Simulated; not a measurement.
# Relaxation around H on the O site in MgRh₂O₄

H on the O site in MgRh₂O₄, a crystal with space group Fd3̄m: charge state +1, in a supercell of 56 atoms. The atoms were relaxed with PBEsol.

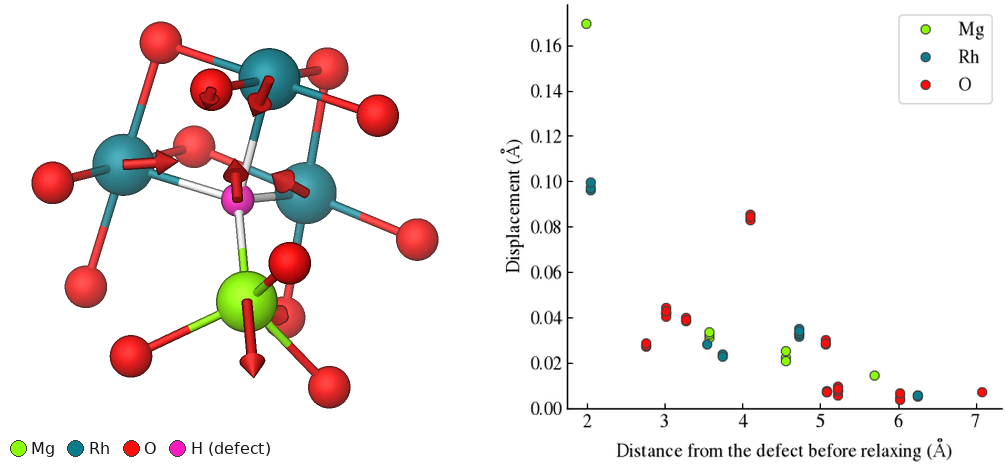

Left: the surroundings of the defect before relaxing, with arrows 9 times as long as the displacements. Right: how far each other atom moves.

The nearest neighbours of the H atom are one Mg and three Rh. Some of them move toward it and others away: Mg from 1.99 Å to 2.27 Å; Rh from 2.05 Å to 1.90–1.91 Å. H itself leaves the site's centre by 0.10 Å. The largest displacement of another atom is 0.17 Å; beyond 4.3 Å, half the shortest distance between a defect and its periodic image, no atom moves by more than 0.04 Å.

Measured cost: 62 s on 4 threads of Arm Neoverse V2, shared host (relaxation of atoms, PBEsol, Mg8HRh16O31, 56 atoms, charge +1, k-mesh 1×1×1, cutoff 420 eV).
